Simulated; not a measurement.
# C2H8ClNSi: one molecule under many settings

Aim: run C2H8ClNSi under a spread of inputs, and see what each costs and gives.

Computed with an electronic-structure code, Gaussian basis. Level: the settings change from run to run.

**1. The molecule**

The geometry comes from an earlier relaxation with PBE0-D4 in a triple-zeta def2 set; it is a stationary point, not always the lowest conformer.

SMILES `CCN[SiH2]Cl`, 13 atoms, charge 0, spin multiplicity 1.

Atoms are counted from 1 here; the program's logs count them from 0.

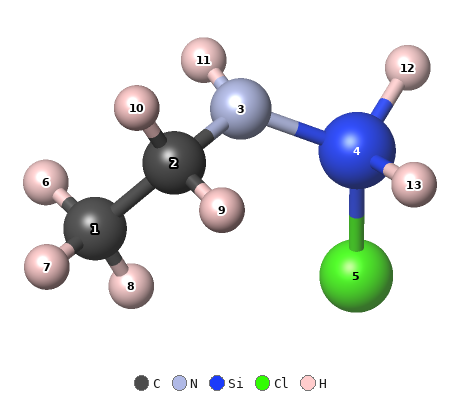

The structure; carbon dark grey, nitrogen light blue, silicon blue, chlorine green, hydrogen pink; atoms are numbered from 1 in the order of the file.

**2. wB97/def2-TZVPD**

This run has atoms shaken by 0.03 Å, high accuracy.

File in.yaml:

```yaml
crystal:
  periodic: [false, false, false]
  atoms:
    - {symbol: C, position_ang: [-0.415416, -0.153707, 1.680579]}
    - {symbol: C, position_ang: [0.411444, 0.622037, 0.659183]}
    - {symbol: N, position_ang: [-0.144201, 0.719117, -0.595121]}
    - {symbol: Si, position_ang: [0.206780, -0.370894, -1.855928]}
    - {symbol: Cl, position_ang: [-0.411799, -2.286412, -1.660745]}
    - {symbol: H, position_ang: [-1.311136, 0.299042, 1.848821]}
    - {symbol: H, position_ang: [0.070862, -0.173727, 2.682872]}
    - {symbol: H, position_ang: [-0.457717, -1.187934, 1.383879]}
    - {symbol: H, position_ang: [1.434373, 0.188891, 0.596093]}
    - {symbol: H, position_ang: [0.523283, 1.618037, 1.016806]}
    - {symbol: H, position_ang: [-1.087517, 1.106567, -0.637856]}
    - {symbol: H, position_ang: [-0.391069, 0.134900, -3.169341]}
    - {symbol: H, position_ang: [1.729081, -0.527012, -1.986868]}
basis:
  gaussian: {orbitals: def2-TZVPD}
hamiltonian: {xc: {name: wB97}}
accuracy: high
output: {forces: true}
```

The run is started by

```console
$ dft run in.yaml --threads 4 --pin off --events-out ev --progress --plain --max-ram 10444MiB
```

What it wrote:

```text
Functional definition: wB97
  name "wB97"
  cite "Chai & Head-Gordon, J. Chem. Phys. 128, 084106 (2008) doi:10.1063/1.2834918"
  cite "Becke, J. Chem. Phys. 107, 8554 (1997) doi:10.1063/1.475007"
  parameter omega = 0.4/bohr
  parameter cx1 = 1.13116
  parameter cx2 = -2.74915
  parameter cx3 = 12.0900
  parameter cx4 = -5.71642
  parameter css1 = -2.55352
  parameter css2 = 11.8926
  parameter css3 = -26.9452
  parameter css4 = 17.0927
  parameter cos1 = 3.99051
  parameter cos2 = -17.0066
  parameter cos3 = 1.07292
  parameter cos4 = 8.88211
  # The coefficients of nought are those of the uniform gas.
  exchange = spin_sum(e_x_unif_sr(omega)*poly(b97_u_x, 1, cx1, cx2, cx3, cx4)) + exact_x_lr(omega)
  correlation = spin_sum(e_c_pw_same_spin*poly(b97_u_same, 1, css1, css2, css3, css4))
      + integral(e_c_pw_opposite_spin*poly(b97_u_opposite, 1, cos1, cos2, cos3, cos4))
4533 factors; integrals over basis functions are off by at most 4.2e-9 eV
1059 factors; integrals over basis functions are off by at most 2.6e-9 eV
mean field evaluation 1: about -24092.7244 eV, gradient 4.9e1 eV
mean field evaluation 2: about -24094.2851 eV, gradient 4.2e1 eV
mean field evaluation 4: about -24097.6988 eV, gradient 2.0e0 eV
mean field evaluation 8: about -24097.7088 eV, gradient 9.1e-2 eV
mean field evaluation 16: about -24097.7088 eV, gradient 4.0e-5 eV
mean field -24097.70882209 eV, -885.5744651981 hartree, gradient 3.9e-8 eV, S^2 0.000000; 0 other end points of the search recorded, 0 dependent functions left out
the calculation of the forces begins
reference -24097.70882039 eV, -885.5744651357 hartree; 29, 29 occupied and 243, 243 virtual orbitals, 4533 factors
Total energy: -24097.70882039 eV, -885.5744651357 hartree
Atom 0 at    -0.415416    -0.153707     1.680579 Å, force     3.550644    -1.043512     0.618633 eV/Å
Atom 1 at     0.411444     0.622037     0.659183 Å, force     1.349490    -0.524079     2.750751 eV/Å
Atom 2 at    -0.144201     0.719117    -0.595121 Å, force    -1.847432    -0.462662    -3.428678 eV/Å
Atom 3 at     0.206780    -0.370894    -1.855928 Å, force     1.254854     0.810668    -1.383308 eV/Å
Atom 4 at    -0.411799    -2.286412    -1.660745 Å, force    -0.417518    -0.768851     0.225938 eV/Å
Atom 5 at    -1.311136     0.299042     1.848821 Å, force    -3.026702     1.031759     0.127769 eV/Å
Atom 6 at     0.070862    -0.173727     2.682872 Å, force     0.024883     0.167336    -0.608359 eV/Å
Atom 7 at    -0.457717    -1.187934     1.383879 Å, force    -0.621726    -0.510986    -0.235781 eV/Å
Atom 8 at     1.434373     0.188891     0.596093 Å, force    -0.487386     0.192179    -0.039535 eV/Å
Atom 9 at     0.523283     1.618037     1.016806 Å, force     0.471334     1.063310     0.716991 eV/Å
Atom 10 at    -1.087517     1.106567    -0.637856 Å, force     0.449466     0.016464     0.208704 eV/Å
Atom 11 at    -0.391069     0.134900    -3.169341 Å, force     0.220712    -0.208177     0.861372 eV/Å
Atom 12 at     1.729081    -0.527012    -1.986868 Å, force    -0.920619     0.236551     0.185502 eV/Å
Dipole moment:    -0.095567     0.328688     0.249725 e Å
```

It took 36 s on 4 threads of Intel Xeon at 2.80GHz, shared host; peak memory 2.9 GiB.

Largest force 3.922 eV/Å, dipole 2.04 D.

**3. PBE/def2-TZVP**

Set apart from the defaults: charge -1, multiplicity 2, atoms shaken by 0.08 Å, D3(BJ) with three-body dispersion.

File in.yaml:

```yaml
crystal:
  periodic: [false, false, false]
  atoms:
    - {symbol: C, position_ang: [-0.225424, -0.255787, 1.585852]}
    - {symbol: C, position_ang: [0.353594, 0.535812, 0.707014]}
    - {symbol: N, position_ang: [-0.076922, 0.696974, -0.589021]}
    - {symbol: Si, position_ang: [0.283200, -0.460867, -1.829277]}
    - {symbol: Cl, position_ang: [-0.545009, -2.231072, -1.632906]}
    - {symbol: H, position_ang: [-1.381216, 0.220788, 1.729343]}
    - {symbol: H, position_ang: [0.018599, -0.179275, 2.736917]}
    - {symbol: H, position_ang: [-0.569266, -1.187883, 1.482933]}
    - {symbol: H, position_ang: [1.301871, 0.265414, 0.611872]}
    - {symbol: H, position_ang: [0.603881, 1.557114, 1.044150]}
    - {symbol: H, position_ang: [-1.098487, 1.059742, -0.585396]}
    - {symbol: H, position_ang: [-0.411011, 0.128489, -3.086717]}
    - {symbol: H, position_ang: [1.622352, -0.474878, -1.931387]}
basis:
  gaussian: {orbitals: def2-TZVP}
total_charge: -1
magnetization: {spin_polarized: true, initial_magnetization: 1}
hamiltonian: {xc: {name: PBE}, dispersion: d3bjatm}
output: {forces: true}
```

The command is unchanged.

What it wrote:

```text
Functional definition: PBE
  name "PBE"
  cite "Perdew, Burke & Ernzerhof, Phys. Rev. Lett. 77, 3865 (1996) doi:10.1103/PhysRevLett.77.3865"
  parent pbe
  parameter kappa = 0.804
  parameter beta = 0.06672455060314922
  exchange = pbe_x(kappa = kappa, mu = beta*pi^2/3)
  correlation = pbe_c(beta = beta)
1375 factors; their error is unknown
mean field evaluation 1: about -24067.3260 eV, gradient 5.2e1 eV
mean field evaluation 2: about -23994.3963 eV, gradient 1.2e2 eV
mean field evaluation 4: about -24078.6613 eV, gradient 1.7e1 eV
mean field evaluation 8: about -24080.1634 eV, gradient 3.6e-1 eV
mean field evaluation 16: about -24080.1334 eV, gradient 1.2e-3 eV
mean field evaluation 32: about -24078.8873 eV, gradient 3.0e0 eV
mean field -24080.13337375 eV, -884.9285793847 hartree, gradient 8.5e-6 eV, S^2 0.751374; 4 other end points of the search recorded, 0 dependent functions left out
the calculation of the forces begins
reference -24080.13342829 eV, -884.9285813889 hartree; 30, 29 occupied and 185, 186 virtual orbitals, 1375 factors
Total energy: -24080.44901356 eV, -884.9401789338 hartree
Atom 0 at    -0.225424    -0.255787     1.585852 Å, force    -7.184622     0.263364     8.787997 eV/Å
Atom 1 at     0.353594     0.535812     0.707014 Å, force     3.402378     5.434286    -2.521002 eV/Å
Atom 2 at    -0.076922     0.696974    -0.589021 Å, force    -3.308537     0.188686    -3.351349 eV/Å
Atom 3 at     0.283200    -0.460867    -1.829277 Å, force    -2.350516     3.316453    -0.391449 eV/Å
Atom 4 at    -0.545009    -2.231072    -1.632906 Å, force    -1.149477    -3.048392     0.171112 eV/Å
Atom 5 at    -1.381216     0.220788     1.729343 Å, force     1.650767    -0.565077    -0.170196 eV/Å
Atom 6 at     0.018599    -0.179275     2.736917 Å, force     0.572235     0.087581    -1.614784 eV/Å
Atom 7 at    -0.569266    -1.187883     1.482933 Å, force    -0.464496    -4.150207    -1.278530 eV/Å
Atom 8 at     1.301871     0.265414     0.611872 Å, force     4.944024    -1.550406    -0.493909 eV/Å
Atom 9 at     0.603881     1.557114     1.044150 Å, force    -0.736282     0.689566     1.008797 eV/Å
Atom 10 at    -1.098487     1.059742    -0.585396 Å, force     1.017233    -0.139971    -0.218505 eV/Å
Atom 11 at    -0.411011     0.128489    -3.086717 Å, force     0.018624    -0.032807     0.440255 eV/Å
Atom 12 at     1.622352    -0.474878    -1.931387 Å, force     3.588669    -0.493075    -0.368436 eV/Å
Dipole moment:     0.136553    -0.602364    -0.144256 e Å
```

Run time: 7 s. Hardware: 4 threads of Intel Xeon at 2.80GHz, shared host; peak memory 0.7 GiB.

Largest force 11.354 eV/Å, ⟨S²⟩ 0.751.

**4. r2SCAN0/def2-mTZVP**

File in.yaml:

```yaml
crystal:
  periodic: [false, false, false]
  atoms:
    - {symbol: C, position_ang: [-0.399599, -0.157466, 1.707857]}
    - {symbol: C, position_ang: [0.420059, 0.626800, 0.698340]}
    - {symbol: N, position_ang: [-0.170998, 0.676160, -0.627847]}
    - {symbol: Si, position_ang: [0.227134, -0.376287, -1.896991]}
    - {symbol: Cl, position_ang: [-0.428310, -2.333361, -1.662596]}
    - {symbol: H, position_ang: [-1.393321, 0.283076, 1.827798]}
    - {symbol: H, position_ang: [0.085914, -0.156445, 2.687217]}
    - {symbol: H, position_ang: [-0.527832, -1.192459, 1.384591]}
    - {symbol: H, position_ang: [1.415220, 0.180539, 0.603076]}
    - {symbol: H, position_ang: [0.580347, 1.648536, 1.060993]}
    - {symbol: H, position_ang: [-1.076669, 1.120691, -0.647956]}
    - {symbol: H, position_ang: [-0.411698, 0.126137, -3.132588]}
    - {symbol: H, position_ang: [1.700150, -0.480522, -1.986897]}
basis:
  gaussian: {orbitals: def2-mTZVP}
hamiltonian: {xc: {name: r2SCAN0}}
output: {forces: true}
```

Same command.

What it wrote:

```text
Functional definition: r2SCAN0
  name "r2SCAN0"
  cite "Bursch, Neugebauer, Ehlert & Grimme, J. Chem. Phys. 156, 134105 (2022) doi:10.1063/5.0086040"
  cite "Furness, Kaplan, Ning, Perdew & Sun, J. Phys. Chem. Lett. 11, 8208 (2020) doi:10.1021/acs.jpclett.0c02405"
  cite "Furness, Kaplan, Ning, Perdew & Sun, J. Phys. Chem. Lett. 11, 9248 (2020) doi:10.1021/acs.jpclett.0c03077"
  parent r2scan
  parameter a = 0.25
  parameter k0 = 0.174
  parameter k1 = 0.065
  parameter a1 = 4.9479
  exchange = (1 - a)*r2scan_x(k0 = k0, k1 = k1, a1 = a1) + a*exact_x
  correlation = r2scan_c
1166 factors; integrals over basis functions are off by at most 1.0e-3 eV
mean field evaluation 1: about -24085.4289 eV, gradient 6.3e1 eV
mean field evaluation 2: about -24078.8097 eV, gradient 8.0e1 eV
mean field evaluation 4: about -24093.6089 eV, gradient 3.8e0 eV
mean field evaluation 8: about -24093.8083 eV, gradient 2.8e-1 eV
mean field evaluation 16: about -24093.8085 eV, gradient 4.5e-5 eV
mean field -24093.80851616 eV, -885.4311315989 hartree, gradient 4.5e-5 eV, S^2 0.000000; 0 other end points of the search recorded, 0 dependent functions left out
the calculation of the forces begins
reference -24093.80852676 eV, -885.4311319883 hartree; 29, 29 occupied and 96, 96 virtual orbitals, 1166 factors
Total energy: -24093.80852676 eV, -885.4311319883 hartree
Atom 0 at    -0.399599    -0.157466     1.707857 Å, force    -0.038272    -0.037635     0.021406 eV/Å
Atom 1 at     0.420059     0.626800     0.698340 Å, force     0.112389     0.044185     0.119380 eV/Å
Atom 2 at    -0.170998     0.676160    -0.627847 Å, force    -0.044338     0.003657    -0.064922 eV/Å
Atom 3 at     0.227134    -0.376287    -1.896991 Å, force     0.106449     0.146121    -0.117389 eV/Å
Atom 4 at    -0.428310    -2.333361    -1.662596 Å, force    -0.038383    -0.124643     0.005171 eV/Å
Atom 5 at    -1.393321     0.283076     1.827798 Å, force     0.130306    -0.059026    -0.013846 eV/Å
Atom 6 at     0.085914    -0.156445     2.687217 Å, force    -0.063320    -0.001343    -0.128450 eV/Å
Atom 7 at    -0.527832    -1.192459     1.384591 Å, force     0.014082     0.143464     0.049628 eV/Å
Atom 8 at     1.415220     0.180539     0.603076 Å, force    -0.134166     0.065892     0.026217 eV/Å
Atom 9 at     0.580347     1.648536     1.060993 Å, force    -0.023210    -0.140222    -0.054930 eV/Å
Atom 10 at    -1.076669     1.120691    -0.647956 Å, force     0.053020    -0.012133     0.038918 eV/Å
Atom 11 at    -0.411698     0.126137    -3.132588 Å, force     0.056205    -0.042669     0.112222 eV/Å
Atom 12 at     1.700150    -0.480522    -1.986897 Å, force    -0.130762     0.014352     0.006595 eV/Å
Dipole moment:    -0.020268     0.447117     0.237572 e Å
```

Wall time 2.7 s (4 threads of Intel Xeon at 2.80GHz, shared host).

Largest force 0.216 eV/Å, dipole 2.43 D.

**5. PBE/STO-3G**

Options: charge -1, multiplicity 2, restricted open-shell orbitals, the search for lower states set to full.

Changes to in.yaml since step 4:

```diff
@@ -17,4 +17,7 @@
 basis:
-  gaussian: {orbitals: def2-mTZVP}
-hamiltonian: {xc: {name: r2SCAN0}}
+  gaussian: {orbitals: STO-3G}
+total_charge: -1
+magnetization: {spin_polarized: false, initial_magnetization: 1}
+hamiltonian: {xc: {name: PBE}}
+scf: {lower_state_search: full}
 output: {forces: true}
```

Same command.

What it wrote:

```text
Functional definition: PBE
  name "PBE"
  cite "Perdew, Burke & Ernzerhof, Phys. Rev. Lett. 77, 3865 (1996) doi:10.1103/PhysRevLett.77.3865"
  parent pbe
  parameter kappa = 0.804
  parameter beta = 0.06672455060314922
  exchange = pbe_x(kappa = kappa, mu = beta*pi^2/3)
  correlation = pbe_c(beta = beta)
520 factors; integrals over basis functions are off by at most 3.7e-5 eV
mean field evaluation 1: about -23798.2985 eV, gradient 2.3e1 eV
mean field evaluation 2: about -23798.2043 eV, gradient 2.3e1 eV
mean field evaluation 4: about -23799.3658 eV, gradient 1.5e1 eV
mean field evaluation 8: about -23800.3211 eV, gradient 1.2e0 eV
mean field evaluation 16: about -23800.3372 eV, gradient 1.5e-3 eV
mean field evaluation 32: about -23795.1935 eV, gradient 2.6e1 eV
mean field evaluation 64: about -23547.9216 eV, gradient 1.6e2 eV
mean field evaluation 96: about -23579.2360 eV, gradient 1.4e2 eV
mean field evaluation 128: about -23800.3355 eV, gradient 4.4e-1 eV
mean field evaluation 160: about -23559.6352 eV, gradient 1.5e2 eV
mean field evaluation 192: about -23800.3372 eV, gradient 8.8e-7 eV
mean field -23800.33719892 eV, -874.6462596122 hartree, gradient 2.8e-5 eV, S^2 0.750000; 9 other end points of the search recorded, 0 dependent functions left out
the calculation of the forces begins
reference -23800.33722354 eV, -874.6462605171 hartree; 30, 29 occupied and 11, 12 virtual orbitals, 520 factors
Total energy: -23800.33722354 eV, -874.6462605171 hartree
Atom 0 at    -0.399599    -0.157466     1.707857 Å, force    -0.543369    -0.399215     1.013055 eV/Å
Atom 1 at     0.420059     0.626800     0.698340 Å, force     0.069017     0.949719    -0.976784 eV/Å
Atom 2 at    -0.170998     0.676160    -0.627847 Å, force     1.507054     3.237519     1.402595 eV/Å
Atom 3 at     0.227134    -0.376287    -1.896991 Å, force     1.158583     1.554799    -1.558703 eV/Å
Atom 4 at    -0.428310    -2.333361    -1.662596 Å, force    -2.753262    -9.564281     0.499051 eV/Å
Atom 5 at    -1.393321     0.283076     1.827798 Å, force    -0.522022     0.174904     0.096796 eV/Å
Atom 6 at     0.085914    -0.156445     2.687217 Å, force     0.220752    -0.063678     0.701196 eV/Å
Atom 7 at    -0.527832    -1.192459     1.384591 Å, force    -0.030294    -0.501888    -0.286285 eV/Å
Atom 8 at     1.415220     0.180539     0.603076 Å, force     0.699674    -0.471253    -0.191728 eV/Å
Atom 9 at     0.580347     1.648536     1.060993 Å, force     0.271994     0.896831     1.013581 eV/Å
Atom 10 at    -1.076669     1.120691    -0.647956 Å, force    -1.959974     1.030037     0.323355 eV/Å
Atom 11 at    -0.411698     0.126137    -3.132588 Å, force     0.643999     1.764643    -1.275542 eV/Å
Atom 12 at     1.700150    -0.480522    -1.986897 Å, force     1.237848     1.391863    -0.760588 eV/Å
Dipole moment:     0.007321     0.676906     0.714262 e Å
```

It took 3.1 s on 4 threads of Intel Xeon at 2.80GHz, shared host.

Largest force 9.965 eV/Å.

**6. revPBE0/def2-SVP**

Set apart from the defaults: unrestricted orbitals, the search for lower states set to light.

Changes to in.yaml since step 5:

```diff
@@ -17,7 +17,5 @@
 basis:
-  gaussian: {orbitals: STO-3G}
-total_charge: -1
-magnetization: {spin_polarized: false, initial_magnetization: 1}
-hamiltonian: {xc: {name: PBE}}
-scf: {lower_state_search: full}
-output: {forces: true}
+  gaussian: {orbitals: def2-SVP}
+magnetization: {spin_polarized: true, initial_magnetization: 0}
+hamiltonian: {xc: {name: revPBE0}}
+scf: {lower_state_search: light}
```

Launched as before.

What it wrote:

```text
Functional definition: revPBE0
  name "revPBE0"
  cite "Zhang & Yang, Phys. Rev. Lett. 80, 890 (1998) doi:10.1103/PhysRevLett.80.890"
  cite "Adamo & Barone, J. Chem. Phys. 110, 6158 (1999) doi:10.1063/1.478522"
  cite "Perdew, Burke & Ernzerhof, Phys. Rev. Lett. 77, 3865 (1996) doi:10.1103/PhysRevLett.77.3865"
  parameter a = 0.25
  parameter kappa = 1.245
  parameter beta = 0.06672455060314922
  exchange = (1 - a)*pbe_x(kappa = kappa, mu = beta*pi^2/3) + a*exact_x
  correlation = pbe_c(beta = beta)
1171 factors; integrals over basis functions are off by at most 1.5e-3 eV
mean field evaluation 1: about -24076.1794 eV, gradient 3.7e1 eV
mean field evaluation 2: about -24070.5468 eV, gradient 5.0e1 eV
mean field evaluation 4: about -24082.4947 eV, gradient 2.1e0 eV
mean field evaluation 8: about -24082.7125 eV, gradient 1.6e-1 eV
mean field evaluation 16: about -24082.7127 eV, gradient 3.8e-5 eV
mean field -24082.71266724 eV, -885.0233666722 hartree, gradient 5.0e-6 eV, S^2 0.000000; 0 other end points of the search recorded, 0 dependent functions left out
reference -24082.71270208 eV, -885.0233679525 hartree; 29, 29 occupied and 89, 89 virtual orbitals, 1171 factors
Total energy: -24082.71270208 eV, -885.0233679525 hartree
```

Run time: 1.9 s. Hardware: 4 threads of Intel Xeon at 2.80GHz, shared host.

⟨S²⟩ 0.000.

**7. HSE06/x2c-TZVPPall**

Set apart from the defaults: D3(BJ) with three-body dispersion.

Changes to in.yaml since step 6:

```diff
@@ -17,5 +17,3 @@
 basis:
-  gaussian: {orbitals: def2-SVP}
-magnetization: {spin_polarized: true, initial_magnetization: 0}
-hamiltonian: {xc: {name: revPBE0}}
-scf: {lower_state_search: light}
+  gaussian: {orbitals: x2c-TZVPPall}
+hamiltonian: {xc: {name: HSE06}, dispersion: d3bjatm}
```

Launched as before.

What it wrote:

```text
Functional definition: HSE06
  name "HSE06"
  cite "Heyd, Scuseria & Ernzerhof, J. Chem. Phys. 118, 8207 (2003) doi:10.1063/1.1564060"
  cite "Krukau, Vydrov, Izmaylov & Scuseria, J. Chem. Phys. 125, 224106 (2006) doi:10.1063/1.2404663"
  cite "Heyd & Scuseria, J. Chem. Phys. 120, 7274 (2004) doi:10.1063/1.1668634"
  cite "Ernzerhof & Perdew, J. Chem. Phys. 109, 3313 (1998) doi:10.1063/1.476928"
  cite "Perdew, Burke & Ernzerhof, Phys. Rev. Lett. 77, 3865 (1996) doi:10.1103/PhysRevLett.77.3865"
  parent pbe
  parameter a = 0.25
  parameter omega = 0.11/bohr
  # The whole range is PBE's own exchange, as in plane waves. The composition of these papers is wPBEh.
  exchange = pbe_x - a*pbe_x_sr(omega) + a*exact_x_sr(omega)
  correlation = pbe_c
1593 factors; their error is unknown
125 factors; integrals over basis functions are off by at most 4.0e-7 eV
mean field evaluation 1: about -24133.1910 eV, gradient 6.8e1 eV
mean field evaluation 2: about -24115.7227 eV, gradient 1.1e2 eV
mean field evaluation 4: about -24143.2266 eV, gradient 6.7e0 eV
mean field evaluation 8: about -24143.3533 eV, gradient 5.2e-1 eV
mean field evaluation 16: about -24143.3537 eV, gradient 3.4e-5 eV
mean field -24143.35367915 eV, -887.2518827560 hartree, gradient 3.4e-5 eV, S^2 0.000000; 0 other end points of the search recorded, 0 dependent functions left out
reference -24143.35372542 eV, -887.2518844564 hartree; 29, 29 occupied and 260, 260 virtual orbitals, 1593 factors
Total energy: -24143.56492268 eV, -887.2596458124 hartree
Relativity: scalar
```

Run time: 3.3 s. Hardware: 4 threads of Intel Xeon at 2.80GHz, shared host; peak memory 0.72 GiB.

(Part 1 of 2 ends here.)
